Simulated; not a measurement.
Input

```
crystal:
  lattice:
    - [9.0384602919, 3.0128200973, 6.0256401946]
    - [-9.0384602919, -3.0128200973, 6.0256401946]
    - [3.0128200973, -9.0384602919, -6.0256401946]
  atoms:
    - { symbol: Sr, position: [0.05, 0.35, 0.9] }
    - { symbol: Sr, position: [0.6, 0.2, 0.8] }
    - { symbol: Sr, position: [0.1, 0.7, 0.8] }
    - { symbol: Sr, position: [0.2, 0.4, 0.6] }
    - { symbol: Sr, position: [0.3, 0.1, 0.4] }
    - { symbol: Sr, position: [0.55, 0.85, 0.9] }
    - { symbol: Sr, position: [0.65, 0.55, 0.7] }
    - { symbol: Sr, position: [0.75, 0.25, 0.5] }
    - { symbol: Sr, position: [0.0, 0.0, 0.0] }
    - { symbol: Sr, position: [0.25, 0.75, 0.5] }
    - { symbol: Sr, position: [0.35, 0.45, 0.3] }
    - { symbol: Sr, position: [0.45, 0.15, 0.1] }
    - { symbol: Sr, position: [0.7, 0.9, 0.6] }
    - { symbol: Sr, position: [0.8, 0.6, 0.4] }
    - { symbol: Sr, position: [0.9, 0.3, 0.2] }
    - { symbol: Sr, position: [0.4, 0.8, 0.2] }
    - { symbol: Sr, position: [0.5, 0.5, 1.0] }
    - { symbol: Sr, position: [0.85, 0.95, 0.3] }
    - { symbol: Sr, position: [0.95, 0.65, 0.1] }
basis:
  ecutwfc: 420
kpoints:
  mp_grid: { grid: [4, 4, 4] }
hamiltonian:
  xc: pbe
scf:
  occupations: { method: gaussian, width: 0.1 }
output:
  forces: true
  stress: true
  eigenvalues: true
  write_density: true
  write_potential: true
  elf: true
  volumetric_format: npy
relax:
  adjacent_minimum: "off"
  f_tol: 0.02
  max_steps: 50
```

Run with:

```sh
dft run input.yaml --threads 4 --pin off --max-ram 9216MiB --backend cpu --events-out ev --progress --plain --runs-dir out
```

The fields are those of the relaxed geometry.

All numbers below come from DFT PBE, scalar-relativistic, plane waves, PAW.

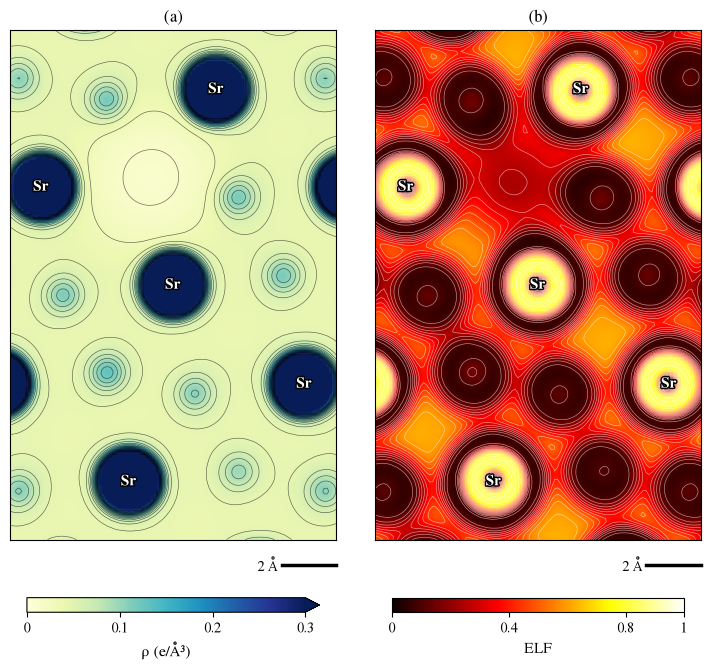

Sr (cell with a defect). (a) valence electron density; (b) ELF on the (011) plane of the calculation cell.

The density is the valence pseudo-density of a PAW calculation; it isn't the true density close to the nuclei.

**Describe what can be read from this map.**

- The section cuts through Sr sites.
- Between the atoms the lowest density in this plane is 0.01 e/Å³.
- The features right at Sr lie inside the PAW spheres, where the map follows smoothed inner orbitals and isn't to be read closely.

The PBE relaxation behind this (19 atoms in its input) needed 3.1 min on 4 threads of Arm Neoverse N1, with a peak memory of 3.1 GiB. The host was shared, so the time is rough. The program was a development build.
